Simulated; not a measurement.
# SrCl₂: what Al Kα photoemission sees of the valence band

SrCl₂ in the cubic space group Fm3̄m, a = 6.977 Å. Computed with PBEsol and spin–orbit coupling (a plane-wave cutoff of 420 eV and 6 × 6 × 6 k-points); the density of states was taken on 12 × 12 × 12 k-points. Each shell's density of states is weighted with its atomic cross section and its angular factor (unpolarised light, analyser at 90°) and broadened (Gaussian of 0.45 eV, Lorentzian of 0.1 eV growing by 0.08 eV per eV of depth).

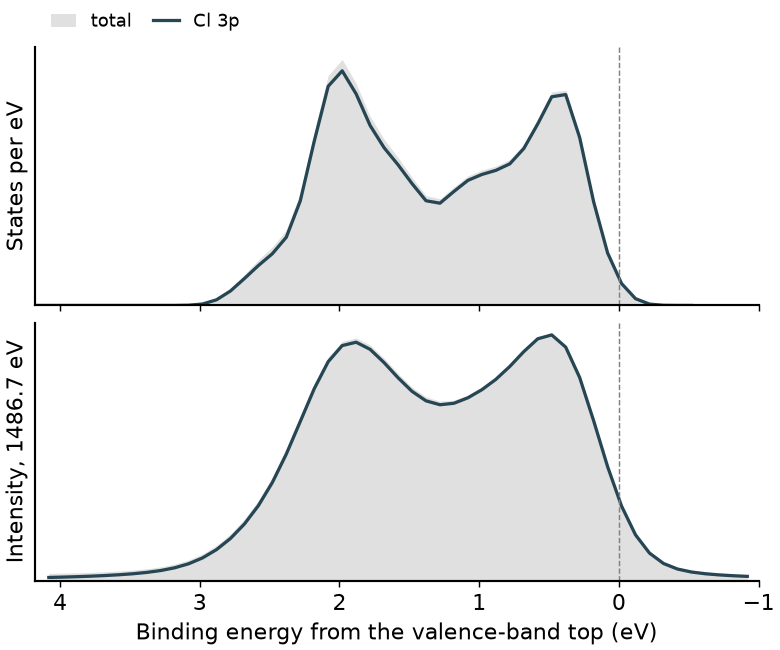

Nearly all filled states in the plot are Cl 3p, so the spectrum follows the density of states. In the plot the spectrum peaks at 0.5 eV (Cl 3p, 98 %) and 1.9 eV (Cl 3p, 96 %). Other strong lines lie outside the plot: Cl 3s at 12.7 eV and Sr 4p at 14.6 eV.

Measured spectra hold satellites and a background too, and their peaks are shifted by self-energy effects.

Cost of the run (SCF, bands and DOS, PBEsol, spin-orbit, SrCl2, 3 atoms, k-mesh 6×6×6, cutoff 420 eV, dense mesh 12×12×12): 33 s of wall time on 4 threads of Arm Neoverse V2, shared host.
